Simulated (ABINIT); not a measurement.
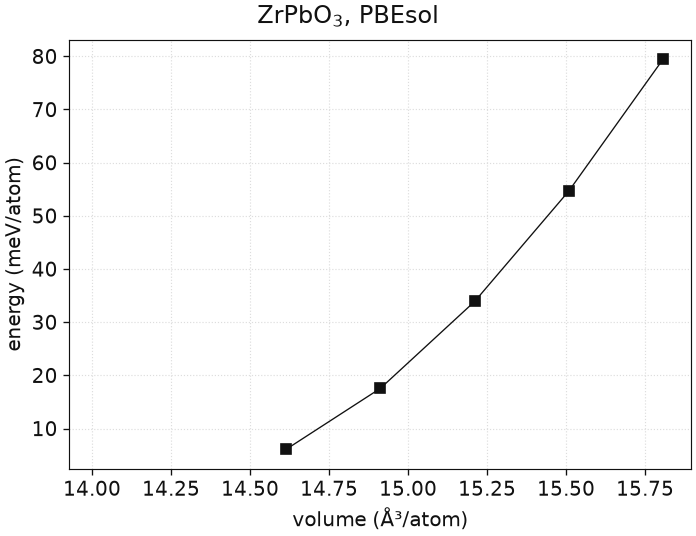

Plotted: energy against volume for ZrPbO₃, space group Pm-3m (No. 221).

Cell as given: a = 4.209 Å, b = 4.209 Å, c = 4.209 Å, α = 90.00°, β = 90.00°, γ = 90.00°; 5 atoms.

Method: plane-wave DFT, no spin polarisation; energies at scaled volumes of the given cell, shape and fractions fixed, counted from the fit's minimum, third-order Birch-Murnaghan fit (ABINIT 10.8.3). Level: PBEsol.

k mesh 6×6×6; occupations Fermi–Dirac; smearing width 0.05 eV; potentials JTH PAW PBE v2.0; wave cutoff 625.9 eV; program settings ecut fine grid 1224.51 eV.

The points at volume 14.02 Å³/atom and 14.32 Å³/atom are left out of the plot. What values does the calculation give there?

```
volume (Å³/atom)  energy (meV/atom)
           14.02               1.30
           14.32               0.53
```

Keep in mind: pressures at fixed basis lie under the slope of the energies; spin-orbit coupling left out, heavy elements.

Time and hardware: the PBEsol equation of state behind this (5 atoms in its input) took 7.3 min of wall time on one thread of Arm Neoverse V2. The command was `abinit run.abi > log 2>&1`. The host was shared with other jobs, which can slow a run.
